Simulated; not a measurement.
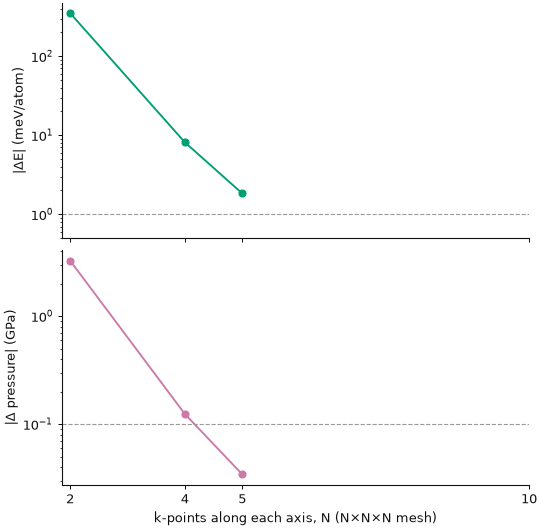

Convergence test: the k-point mesh is varied and all else is held.
- system: CaSe (Fm-3m, 2 atoms in the cell)
- method: unnamed code, DFT, PBE, PAW with the program's default frozen-core files, scalar-relativistic; cutoff 420 eV, Fermi–Dirac smearing of 0.02 eV
ΔE is the free energy less its value at the densest setting, 10×10×10.
Dashed lines or grey bands mark the tolerance: 1 meV/atom and 0.1 GPa.

Q: From which setting is the free energy converged to 1 meV/atom?

A: The free energy at the last setting but one, 5×5×5, is still more than 1 meV/atom from the densest setting's value, so the scan doesn't show it converged. It is off by 350 meV/atom at 2×2×2, 8.1 meV/atom at 4×4×4 and 1.8 meV/atom at 5×5×5 (always above it).

Q: How does the pressure behave (tolerance 0.1 GPa)?

A: The pressure is within 0.1 GPa of the densest setting's value from 5×5×5 on. It is off by 3.3 GPa at 2×2×2 and 0.12 GPa at 4×4×4 (always above it).

Time and hardware: 4 timed runs behind this (inputs of 2 atoms) needed 2.2 to 3.8 s of wall time each, on one thread of Arm Neoverse V1. The hosts were shared with other jobs. The program was a development build.
